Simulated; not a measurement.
## EuGa4: parallel and opposed starts

Does EuGa4 prefer parallel or opposed moments?

Main program and level: unnamed code; PBEsol with U = 6 eV on Eu f; plane-wave spin-polarised DFT, collinear, default PAW files, self-consistent single point.

**Measured values to reproduce.**

“Magnetic structure of divalent europium compound EuGa4 studied by single crystal time-of-flight neutron diffraction” (2016, arxiv:1607.02239) reports for EuGa4, BaAl4-type tetragonal, by single-crystal TOF neutron diffraction refinement (Ga self-flux grown single crystal, 4.5 K): moment (ordered moment per Eu, within the basal plane) 6.4 ± 0.2 μB [measured at 4.5 K, not extrapolated to zero; Eu2+ form factor assumed, two-domain model …].

The database entry behind the starting cell differs from later determinations by our own check (about 0.5 % long), so it need not match the best structure at ambient conditions.

## Step 1: The structure

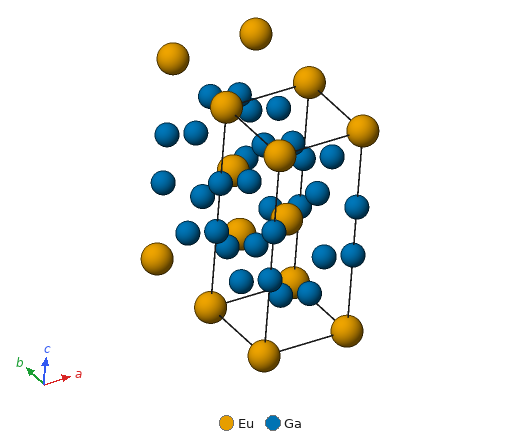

Start, viewed from a free direction; europium orange, gallium blue. 1×2×1 cells are drawn. This picture shows the conventional cell, with its axes. Some periodic images of atoms are drawn too.

## Step 2: Order 1, typed as ferro +

A self-consistent run from these starting moments shows which magnetic state they lead to.

All moments start parallel, the simplest order.

File input.yaml:

```yaml
crystal:
  lattice:
    - [-2.21, 2.21, 5.36]
    - [2.21, -2.21, 5.36]
    - [2.21, 2.21, -5.36]
  atoms:
    - { symbol: Eu, position: [0.0, 0.0, 0.0], spin: 7.0 }
    - { symbol: Ga, position: [0.75, 0.25, 0.5] }
    - { symbol: Ga, position: [0.25, 0.75, 0.5] }
    - { symbol: Ga, position: [0.38, 0.38, 0.0] }
    - { symbol: Ga, position: [0.62, 0.62, 0.0] }
magnetization:
  spin_polarized: true
kpoints:
  mp_grid: { grid: [14, 14, 14] }
hamiltonian:
  xc: pbesol
  hubbard: { sites: [{ species: Eu, l: f, u_eff: 6.0 }] }
scf:
  occupations: { method: fermi_dirac, width: 0.15 }
  lower_state_search: "off"
checkpoint:
  write: ground.run
  compress: false
  write_wavefunctions: false
  write_every: 100000
```

Run with:

```console
$ dft run input.yaml --threads 4 --pin off --max-ram 8192MiB --backend cpu --events-out ev --progress --plain --runs-dir out
```

Numbers of over 12 decimals in the logs are rounded to 6 here.

The log of the run:

```text
Eu: projections on atomic orbitals take those of the free atom [Kr 4d10] 4f7 5s2 5p6 5d0 6s2, of charge +0.00 (hamiltonian.pseudopotentials.projection_atoms); the dataset's partial waves leave at most 1.0e-3 of an orbital's norm unspanned inside its sphere
Ga: projections on atomic orbitals take those of the free atom [Ar] 3d10 4s2 4p1, of charge +0.00 (hamiltonian.pseudopotentials.projection_atoms); the dataset's partial waves leave at most 1.1e-6 of an orbital's norm unspanned inside its sphere
band count auto-derived: 47, from the close of a first SCF at 46 (N_el = 69.0; filled up to band 35; 46 by the electrons, moments and atoms)
Engine: dft, aarch64-unknown-linux-gnu
Pseudopotentials: kind: paw
Pseudopotential: Eu, paw, valence charge 17, recommended cutoff 420 eV (normal), Eu.paw
Pseudopotential: Ga, paw, valence charge 13, recommended cutoff 420 eV (normal), Ga.paw
Functional definition: PBEsol
  exchange = pbesol_x
  correlation = pbesol_c
Crystal: 5 atoms, lattice volume = 104.715 Å³
Basis set: ecut = 420 eV, 2081 PW (Γ)
Bands: 46, of which v1, the nominal top of the filled ones, is band 35 counted from 1 (34 counted from 0)
Symmetry: 16 space group operations
Space group: I4/mmm (ITA 139), of the structure as read, at distance tolerance 4.7e-5 Å
Magnetic group: BNS 139.531 (UNI 1191), of the structure as read, at distance tolerance 4.7e-5 Å
k-points: 244 of 2744
Non-local potential: Eu, projectors of the file, l = 0: 3, l = 1: 2, l = 2: 2, l = 3: 3
Non-local potential: Ga, projectors of the file, l = 0: 2, l = 1: 2, l = 2: 3, l = 3: 1
PAW form: soft (Blöchl's): semilocal exchange-correlation on the pseudo side does not see the compensation charge
PAW frozen core: Eu, regenerated for the run's functional, and the local potential with it (the file was generated under x = pbe(κ = 0.804, μ = 0.219515), c = pbe(β = 0.066725))
PAW frozen core: Ga, regenerated for the run's functional, and the local potential with it (the file was generated under x = pbe(κ = 0.804, μ = 0.219515), c = pbe(β = 0.066725))
PAW one-centre angular grid: Eu, 590 points (default); XC on 64 Gauss nodes
PAW one-centre angular grid: Ga, 590 points (default); XC on 64 Gauss nodes
Initial density: superposition of atomic densities (chi_scale 0.1, normalization cell)
Starting moments: Σ|m| = 7 μB on 1 of 5 sites
Initial wavefunctions: pseudopotential atomic-orbital guess
Functional: x = pbesol(κ = 0.804, μ = 0.123457), c = pbesol(β = 0.046)
SCF iter   1: F=—  HF=-23637.578338 eV  |F-HF|=—  |Δ(HF+E_count)|=         —  Δρ=1.99e-1 (↑1.99e-1 ↓1.52e-1)  dr2=2.91e0  dr2_m=2.94e1  M=7.292 μB ∫|m|=7.501 μB  β_m=1.00  ethr=3.10e-3  ⟨swp⟩=5.9  Hψ=90863  notcnv=0
preconditioner: auto → Kerker (q_TF=auto, 2.545 Å⁻¹)  [metal: Δε(μ)=0.003 eV  Ē_g=14.772 eV  σ=0.150 eV  W_gap=0.01  n_scr=32 (ndim 8)  ℏωp=29.7 eV  f_vac=0.000  D(μ)=1.53/eV (n_scr^D=10)]
spin=Collinear: Kerker preconditioning applied to the charge; magnetization (m = ρ↑ − ρ↓) channel mixes plain (no charge-response kernel on spin).
SCF iter   2: F=—  HF=-23630.492159 eV  |F-HF|=—  |Δ(HF+E_count)|=    7.09e0  Δρ=3.62e-2 (↑3.62e-2 ↓1.71e-2)  dr2=7.94e-1  dr2_m=5.45e-1  M=7.098 μB ∫|m|=7.319 μB  β_m=1.00  ethr=3.10e-3  ⟨swp⟩=3.2  Hψ=59649  notcnv=0  defer=921
SCF iter   3: F=—  HF=-23633.211232 eV  |F-HF|=—  |Δ(HF+E_count)|=    2.72e0  Δρ=8.73e-3 (↑8.73e-3 ↓6.10e-3)  dr2=1.51e-1  dr2_m=7.72e-3  M=7.047 μB ∫|m|=7.237 μB  β_m=1.00  ethr=1.15e-3  ⟨swp⟩=3.6  Hψ=59651  notcnv=0  defer=1182
SCF iter   4: F=—  HF=-23636.052483 eV  |F-HF|=—  |Δ(HF+E_count)|=    2.84e0  Δρ=5.74e-3 (↑5.74e-3 ↓2.53e-3)  dr2=1.44e-2  dr2_m=1.29e-2  M=7.031 μB ∫|m|=7.205 μB  β_m=0.30  ethr=2.18e-4  ⟨swp⟩=2.8  Hψ=45656  notcnv=0  defer=1202
SCF iter   5: F=—  HF=-23637.996537 eV  |F-HF|=—  |Δ(HF+E_count)|=    1.94e0  Δρ=4.30e-3 (↑1.78e-3 ↓4.30e-3)  dr2=9.56e-3  dr2_m=7.87e-3  M=7.036 μB ∫|m|=7.205 μB  β_m=1.00  ethr=2.09e-5  ⟨swp⟩=2.8  Hψ=46696  notcnv=0  defer=1204
SCF iter   6: F=—  HF=-23638.727120 eV  |F-HF|=—  |Δ(HF+E_count)|=   7.31e-1  Δρ=1.77e-3 (↑1.11e-3 ↓1.77e-3)  dr2=2.80e-3  dr2_m=1.30e-3  M=7.033 μB ∫|m|=7.198 μB  β_m=1.00  ethr=1.39e-5  ⟨swp⟩=2.3  Hψ=42165  notcnv=0  defer=1202
SCF iter   7: F=—  HF=-23639.078074 eV  |F-HF|=—  |Δ(HF+E_count)|=   3.51e-1  Δρ=1.33e-3 (↑1.33e-3 ↓7.41e-4)  dr2=4.98e-4  dr2_m=9.82e-4  M=7.031 μB ∫|m|=7.196 μB  β_m=0.30  ethr=4.05e-6  ⟨swp⟩=2.5  Hψ=44745  notcnv=0  defer=1195
SCF iter   8: F=—  HF=-23639.203469 eV  |F-HF|=—  |Δ(HF+E_count)|=   1.25e-1  Δρ=9.46e-4 (↑6.78e-4 ↓9.46e-4)  dr2=2.16e-4  dr2_m=5.55e-4  M=7.033 μB ∫|m|=7.198 μB  β_m=1.00  ethr=7.21e-7  ⟨swp⟩=2.5  Hψ=41135  notcnv=0  defer=1189
SCF iter   9: F=—  HF=-23639.267075 eV  |F-HF|=—  |Δ(HF+E_count)|=   6.36e-2  Δρ=1.19e-3 (↑1.19e-3 ↓2.61e-4)  dr2=7.91e-4  dr2_m=4.81e-4  M=7.032 μB ∫|m|=7.197 μB  β_m=0.30  ethr=3.13e-7  ⟨swp⟩=3.0  Hψ=51226  notcnv=0  defer=1190
SCF iter  10: F=—  HF=-23639.295314 eV  |F-HF|=—  |Δ(HF+E_count)|=   2.82e-2  Δρ=5.87e-4 (↑5.87e-4 ↓3.21e-4)  dr2=7.19e-5  dr2_m=1.91e-4  M=7.033 μB ∫|m|=7.198 μB  β_m=0.30  ethr=3.13e-7  ⟨swp⟩=2.2  Hψ=38702  notcnv=0  defer=1183
[...]
SCF iter  12: F=—  HF=-23639.317643 eV  |F-HF|=—  |Δ(HF+E_count)|=   7.80e-3  Δρ=1.09e-4 (↑6.78e-5 ↓1.09e-4)  dr2=3.64e-6  dr2_m=7.04e-6  M=7.034 μB ∫|m|=7.199 μB  β_m=0.30  ethr=1.16e-9  ⟨swp⟩=3.5  Hψ=61186  notcnv=0  defer=1189
Mixer restart at iter 12: flushing history
spin-set hold released at iteration 12 (settled: charge residual and site-moment steps within their bounds): the magnetisation degrees of freedom join the quasi-Newton model from the next iteration; the mixer history was flushed
SCF iter  13: F=—  HF=-23639.321031 eV  |F-HF|=—  |Δ(HF+E_count)|=   3.39e-3  Δρ=1.34e-4 (↑8.89e-5 ↓1.34e-4)  dr2=3.68e-6  dr2_m=1.16e-5  M=7.033 μB ∫|m|=7.199 μB  β_m=0.65  ethr=1.16e-9  ⟨swp⟩=3.1  Hψ=55816  notcnv=0  defer=1188
SCF iter  14: F=—  HF=-23639.324469 eV  |F-HF|=—  |Δ(HF+E_count)|=   3.44e-3  Δρ=1.53e-4 (↑1.53e-4 ↓7.09e-5)  dr2=5.36e-6  dr2_m=1.20e-5  M=7.033 μB ∫|m|=7.198 μB  β_m=0.76  ethr=1.16e-9  ⟨swp⟩=4.0  Hψ=62979  notcnv=0  defer=1188
SCF iter  15: F=—  HF=-23639.324471 eV  |F-HF|=—  |Δ(HF+E_count)|=   1.96e-6  Δρ=2.72e-5 (↑2.72e-5 ↓2.61e-5)  dr2=2.01e-6  dr2_m=1.36e-7  M=7.033 μB ∫|m|=7.198 μB  β_m=0.69  ethr=1.16e-9  ⟨swp⟩=2.5  Hψ=40843  notcnv=0  defer=1188
SCF iter  16: F=—  HF=-23639.324470 eV  |F-HF|=—  |Δ(HF+E_count)|=   1.24e-6  Δρ=1.12e-5 (↑1.12e-5 ↓8.17e-6)  dr2=1.52e-8  dr2_m=8.84e-8  M=7.033 μB ∫|m|=7.198 μB  β_m=0.78  ethr=1.45e-10  ⟨swp⟩=8.2  Hψ=102040  notcnv=0
SCF iter  17: F=-23639.324470 eV  HF=-23639.324470 eV  |F-HF|=1.58e-8  |Δ(HF+E_count)|=   1.03e-7  Δρ=3.62e-6 (↑3.62e-6 ↓3.23e-6)  dr2=1.81e-9  dr2_m=1.11e-8  M=7.033 μB ∫|m|=7.198 μB  ethr=2.20e-11  ⟨swp⟩=4.0  Hψ=60037  notcnv=0
SCF 1, on 46 bands, converged in 17 iterations: F = -23639.324470 eV; the run's SCF on all bands comes behind
  greatest PAW one-centre occupation: 1.000 electrons in one spin orbital (limit 2), on the Eu atom at site 0 (counted from 0), in its partial waves of l = 0
The result of the SCF on 46 bands, without forces or a stress, told ahead of the SCF on all bands, whose result is the run's:
SCF converged after 17 iterations
Magnetization: 7.0333 μB (38.0167 up, 30.9833 down)
Absolute magnetization: 7.1943 μB (∫|ρ↑−ρ↓|, with the PAW one-centre terms)
Spin contamination: 0.0980 ħ² per cell (⟨S²⟩ above its minimum at these occupations)
Per-site moments (μB) at R_I (Å): [(6.944914, 1.394166), (-0.011411, 1.077740), (-0.011411, 1.077740), (-0.013269, 1.061280), (-0.013269, 1.061280)]
Free energy (F): -23639.324470 eV
Harris-Foulkes:  -23639.324470 eV  (|F-HF|=1.58e-8)
Internal energy: -23639.221805 eV  (E = F + TS)
E sigma→0 (E₀):  -23639.273138 eV
Entropy (-TS):   -0.102665 eV (-20.533 meV/atom)
Fermi energy:    10.702056 eV
--- Per-component energies (eV) ---
  E_band       = -122.685803
  E_kinetic    = 813.744337
  E_local      = -9220.989403  (includes V_loc(G=0)·N_el)
  E_nonlocal   = 2177.893356
  E_hartree    = 4210.992920
  E_xc         = -451.483538
  E_vxc        = -436.421058  (∫ρ·V_xc dr)
  E_hubbard    = 0.136932  (on-site DFT+U / exact-exchange correction)
  E_vhub       = -20.649752  (the Hubbard potential's part of the band-sum identity)
  E_paw        = -14079.656577  (= ΣΔE_a)
  E_vpaw       = -1858.248922  (= ΣTr[D̂ρ^β])
  E_aug_tail   = -0.000450  (compensation charges beyond the density's cutoff)
  E_ewald      = -7093.898124
  E_core_change = 4.038742  (= ΣΔE_core)
  E_smearing   = -0.102665  (= −TS)
  E_closure    = -0.000000  (closes the sum)
  Σ components = -23639.324470   (vs F -23639.324470, Δ=0.00e0)
--- Band table (eV; the first three rows and the last of 488) ---
  k-point 0 ↑: bands = [... 31 lower, 8.3465, 8.4159, 8.4159, 8.4344, 8.4660, 8.8010, 10.2561, 11.4806, ... 7 higher]
  k-point 1 ↑: bands = [... 31 lower, 8.3746, 8.4138, 8.4167, 8.4506, 8.4876, 9.3925, 9.9542, 10.8312, ... 7 higher]
  k-point 2 ↑: bands = [... 31 lower, 8.4079, 8.4178, 8.4244, 8.4571, 8.5299, 9.4695, 9.8605, 10.6089, ... 7 higher]
  k-point 243 ↓: bands = [... 31 lower, 12.0805, 12.2739, 12.2739, 13.2854, 13.3002, 14.6052, 14.6052, 14.8033, ... 7 higher]
Bands: 47, of which v1, the nominal top of the filled ones, is band 35 counted from 1 (34 counted from 0)
Initial density: handed on by an earlier stage of this run
Starting moments: Σ|m| = 7 μB on 1 of 5 sites; this step starts from the density that it was given
iter 1 solved again at ethr=4.00e-9 eV; its pass at ethr=3.10e-3 eV (dr2=2.76e-6 eV) is discarded
SCF iter   1: F=—  HF=-23639.324470 eV  |F-HF|=—  |Δ(HF+E_count)|=         —  Δρ=3.60e-6 (↑3.60e-6 ↓3.19e-6)  dr2=1.79e-9  dr2_m=1.09e-8  M=7.033 μB ∫|m|=7.198 μB  β_m=0.30  ethr=4.00e-9  ⟨swp⟩=4.5  Hψ=173150  notcnv=0
preconditioner: auto → Kerker (q_TF=auto, 2.545 Å⁻¹)  [metal: Δε(μ)=0.002 eV  Ē_g=16.259 eV  σ=0.150 eV  W_gap=0.00  n_scr=32 (ndim 8)  ℏωp=29.7 eV  f_vac=0.000  D(μ)=1.36/eV (n_scr^D=2)]
spin=Collinear: Kerker preconditioning applied to the charge; magnetization (m = ρ↑ − ρ↓) channel mixes plain (no charge-response kernel on spin).
SCF iter   2: F=-23639.324470 eV  HF=-23639.324470 eV  |F-HF|=8.08e-9  |Δ(HF+E_count)|=   1.27e-7  Δρ=2.75e-6 (↑2.75e-6 ↓2.42e-6)  dr2=1.37e-9  dr2_m=6.29e-9  M=7.033 μB ∫|m|=7.198 μB  ethr=2.60e-12  ⟨swp⟩=8.1  Hψ=88206  notcnv=0
SCF 2 converged in 2 iterations: F = -23639.324470 eV  dr2 = 1.37e-9
SCF converged after 19 iterations (17 of them on 46 bands)
Magnetization: 7.0333 μB (38.0167 up, 30.9833 down)
Absolute magnetization: 7.1943 μB (∫|ρ↑−ρ↓|, with the PAW one-centre terms)
Spin contamination: 0.0980 ħ² per cell (⟨S²⟩ above its minimum at these occupations)
Per-site moments (μB) at R_I (Å): [(6.944915, 1.394166), (-0.011411, 1.077740), (-0.011411, 1.077740), (-0.013269, 1.061280), (-0.013269, 1.061280)]
Free energy (F): -23639.324470 eV
Harris-Foulkes:  -23639.324470 eV  (|F-HF|=8.08e-9)
Internal energy: -23639.221805 eV  (E = F + TS)
E sigma→0 (E₀):  -23639.273138 eV
Entropy (-TS):   -0.102665 eV (-20.533 meV/atom)
Fermi energy:    10.702056 eV
--- Per-component energies (eV) ---
  E_band       = -122.686038
  E_kinetic    = 813.744365
  E_local      = -9220.989630  (includes V_loc(G=0)·N_el)
  E_nonlocal   = 2177.893243
  E_hartree    = 4210.993129
  E_xc         = -451.483539
  E_vxc        = -436.421058  (∫ρ·V_xc dr)
  E_hubbard    = 0.136931  (on-site DFT+U / exact-exchange correction)
  E_vhub       = -20.649767  (the Hubbard potential's part of the band-sum identity)
  E_paw        = -14079.656472  (= ΣΔE_a)
  E_vpaw       = -1858.248901  (= ΣTr[D̂ρ^β])
  E_aug_tail   = -0.000450  (compensation charges beyond the density's cutoff)
  E_ewald      = -7093.898124
  E_core_change = 4.038742  (= ΣΔE_core)
  E_smearing   = -0.102665  (= −TS)
  E_closure    = -0.000000  (closes the sum)
  Σ components = -23639.324470   (vs F -23639.324470, Δ=0.00e0)
--- Band table (eV; the first three rows and the last of 488) ---
  k-point 0 ↑: bands = [... 31 lower, 8.3465, 8.4159, 8.4159, 8.4344, 8.4660, 8.8010, 10.2561, 11.4806, ... 8 higher]
  k-point 1 ↑: bands = [... 31 lower, 8.3746, 8.4138, 8.4167, 8.4506, 8.4876, 9.3925, 9.9542, 10.8312, ... 8 higher]
  k-point 2 ↑: bands = [... 31 lower, 8.4079, 8.4178, 8.4244, 8.4571, 8.5299, 9.4695, 9.8605, 10.6089, ... 8 higher]
  k-point 243 ↓: bands = [... 31 lower, 12.0805, 12.2739, 12.2739, 13.2854, 13.3002, 14.6052, 14.6052, 14.8034, ... 8 higher]
Occupation matrices written to <dir>
```

Elapsed: 91 s, on 4 threads of Arm Neoverse V2, shared host; peak memory 2.1 GiB.

The column dr2 measures how far the density is from self-consistency, as an energy; F and HF (Harris–Foulkes) agree once it is small.

Site moment by atom:

| atom | site moment (μB) |
| --- | --- |
| Eu1 | 6.94 |
| Ga2 | -0.01 |
| Ga3 | -0.01 |
| Ga4 | -0.01 |
| Ga5 | -0.01 |

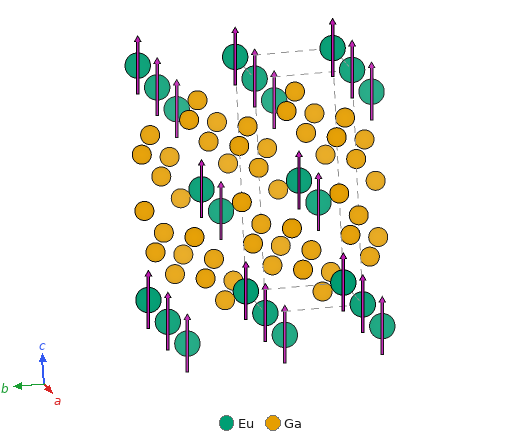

Site moment as arrows, the longest 6.94 μB. Up and down stand for the sign. Arrows give size and sign along the axis of quantisation, drawn up and down the page. 2×2×1 conventional cells are drawn. Some periodic images of atoms are drawn too.

The run ends ferromagnetic, with moments up to 6.94 μB.

## Step 3: Start 2: antiferro q=(0,0,1/2) +−

Wavevectors q are in fractions of the reciprocal vectors of the first cell as typed.

Now an order with opposed moments, at the same cutoff and smearing.

The cell is doubled to 10 atoms to hold this order.

input.yaml, the sections that differ from step 2:

```yaml
crystal:
  lattice:
    - [-2.21, 2.21, 5.36]
    - [2.21, -2.21, 5.36]
    - [4.42, 4.42, -10.72]
  atoms:
    - { symbol: Eu, position: [0.0, 0.0, 0.0], spin: 7.0 }
    - { symbol: Eu, position: [0.0, 0.0, 0.5], spin: -7.0 }
    - { symbol: Ga, position: [0.75, 0.25, 0.25] }
    - { symbol: Ga, position: [0.75, 0.25, 0.75] }
    - { symbol: Ga, position: [0.25, 0.75, 0.25] }
    - { symbol: Ga, position: [0.25, 0.75, 0.75] }
    - { symbol: Ga, position: [0.38, 0.38, 0.0] }
    - { symbol: Ga, position: [0.38, 0.38, 0.5] }
    - { symbol: Ga, position: [0.62, 0.62, 0.0] }
    - { symbol: Ga, position: [0.62, 0.62, 0.5] }
kpoints:
  mp_grid: { grid: [14, 14, 7] }
# magnetization, hamiltonian, scf, checkpoint: as in step 2
```

The log of the run:

```text
[...]
Crystal: 10 atoms, lattice volume = 209.430 Å³
Basis set: ecut = 420 eV, 4107 PW (Γ)
Bands: 92, of which v1, the nominal top of the filled ones, is band 69 counted from 1 (68 counted from 0)
Symmetry: 8 space group operations
[...]
k-points: 228 of 1372
[...]
Starting moments: Σ|m| = 14 μB on 2 of 10 sites
Starting magnetic order: antiferromagnet; a translation exchanges its spin sublattices: spin-degenerate at every k-point
[...]
SCF iter   1: F=—  HF=-47275.252799 eV  |F-HF|=—  |Δ(HF+E_count)|=         —  Δρ=1.77e-1 (↑1.77e-1 ↓1.77e-1)  dr2=5.87e0  dr2_m=5.88e1  M=0.000 μB ∫|m|=14.964 μB  β_m=1.00  ethr=3.10e-3  ⟨swp⟩=5.6  Hψ=87605  notcnv=0  defer=17
[...]
SCF iter  17: F=-47278.648349 eV  HF=-47278.648349 eV  |F-HF|=3.99e-8  |Δ(HF+E_count)|=   1.63e-8  Δρ=4.66e-6 (↑4.66e-6 ↓4.66e-6)  dr2=4.04e-8  dr2_m=3.33e-8  M=0.000 μB ∫|m|=14.332 μB  ethr=7.25e-11  ⟨swp⟩=15.2  Hψ=93238  notcnv=0
SCF 1, on 92 bands, converged in 17 iterations: F = -47278.648349 eV; the run's SCF on all bands comes behind
[...]
SCF converged after 17 iterations
Magnetization: 0.0000 μB (69.0000 up, 69.0000 down)
Absolute magnetization: 14.3367 μB (∫|ρ↑−ρ↓|, with the PAW one-centre terms)
[...]
Per-site moments (μB) at R_I (Å): [(6.949797, 1.394166), (-6.949797, 1.394166), (1.1450093980466504e-16, 1.077740), (-3.3658092055615825e-16, 1.077740), (-1.3819776835294773e-16, 1.077740), (-9.291705810436535e-17, 1.077740), (0.00124462, 1.061280), (-0.00124462, 1.061280), (0.00124462, 1.061280), (-0.00124462, 1.061280)]
Free energy (F): -47278.648349 eV
[...]
Internal energy: -47278.443024 eV  (E = F + TS)
E sigma→0 (E₀):  -47278.545687 eV
Entropy (-TS):   -0.205325 eV (-20.533 meV/atom)
Fermi energy:    10.702249 eV
[...]
--- Band table (eV; the first three rows and the last of 456) ---
  k-point 0 ↑: bands = [... 65 lower, 8.4974, 8.6594, 8.7080, 10.4271, 11.4419, 11.4487, 11.7862, 12.0079, ... 19 higher]
  k-point 1 ↑: bands = [... 65 lower, 8.5123, 8.6500, 9.3228, 10.0824, 10.8227, 11.9109, 11.9850, 12.1797, ... 19 higher]
  k-point 2 ↑: bands = [... 65 lower, 8.5515, 8.5946, 9.5753, 9.8617, 10.5889, 11.6829, 12.4511, 12.7083, ... 19 higher]
  k-point 227 ↓: bands = [... 65 lower, 9.4725, 9.5307, 10.1144, 10.1442, 11.5377, 11.6765, 11.8499, 12.1019, ... 19 higher]
Bands: 94, of which v1, the nominal top of the filled ones, is band 69 counted from 1 (68 counted from 0)
[...]
SCF iter   2: F=-47278.648349 eV  HF=-47278.648349 eV  |F-HF|=2.85e-9  |Δ(HF+E_count)|=   3.10e-8  Δρ=2.33e-6 (↑2.33e-6 ↓2.33e-6)  dr2=7.43e-9  dr2_m=9.56e-9  M=0.000 μB ∫|m|=14.332 μB  ethr=2.95e-11  ⟨swp⟩=9.3  Hψ=80698  notcnv=0
SCF 2 converged in 2 iterations: F = -47278.648349 eV  dr2 = 7.43e-9
SCF converged after 19 iterations (17 of them on 92 bands)
Magnetization: 0.0000 μB (69.0000 up, 69.0000 down)
Absolute magnetization: 14.3367 μB (∫|ρ↑−ρ↓|, with the PAW one-centre terms)
[...]
Per-site moments (μB) at R_I (Å): [(6.949807, 1.394166), (-6.949807, 1.394166), (-5.85761289907544e-17, 1.077740), (-1.2248003400837301e-16, 1.077740), (-3.113412389686423e-17, 1.077740), (-1.8152505580942465e-16, 1.077740), (0.00124462, 1.061280), (-0.00124462, 1.061280), (0.00124462, 1.061280), (-0.00124462, 1.061280)]
Free energy (F): -47278.648349 eV
[...]
Internal energy: -47278.443025 eV  (E = F + TS)
E sigma→0 (E₀):  -47278.545687 eV
Entropy (-TS):   -0.205325 eV (-20.532 meV/atom)
Fermi energy:    10.702246 eV
[...]
--- Band table (eV; the first three rows and the last of 456) ---
  k-point 0 ↑: bands = [... 65 lower, 8.4973, 8.6593, 8.7080, 10.4271, 11.4419, 11.4487, 11.7862, 12.0079, ... 21 higher]
  k-point 1 ↑: bands = [... 65 lower, 8.5122, 8.6500, 9.3228, 10.0824, 10.8227, 11.9109, 11.9850, 12.1797, ... 21 higher]
  k-point 2 ↑: bands = [... 65 lower, 8.5514, 8.5945, 9.5753, 9.8617, 10.5889, 11.6829, 12.4511, 12.7083, ... 21 higher]
  k-point 227 ↓: bands = [... 65 lower, 9.4725, 9.5307, 10.1144, 10.1442, 11.5376, 11.6765, 11.8499, 12.1019, ... 21 higher]
Occupation matrices written to <dir>
```

It took 3.4 min on 4 threads; peak memory 6 GiB.

[end of part 1 of 2]

[Logs and program files are shortened in this print: banners, set-up blocks, solver, clock and traceback lines can be left out without a mark of their own.]

[Logs are printed without paths, hosts, clocks, repeated set-up lines and the standing remarks that a program may print on its own settings, such as how far it seeks lower states.]

[Hosts, paths, dates, database ids (printed as entryN), source tags and the programs' standing remarks are cut or masked in the printed files.]

[Where a cell is said to come from a database of computed structures, the database is the Materials Project.]
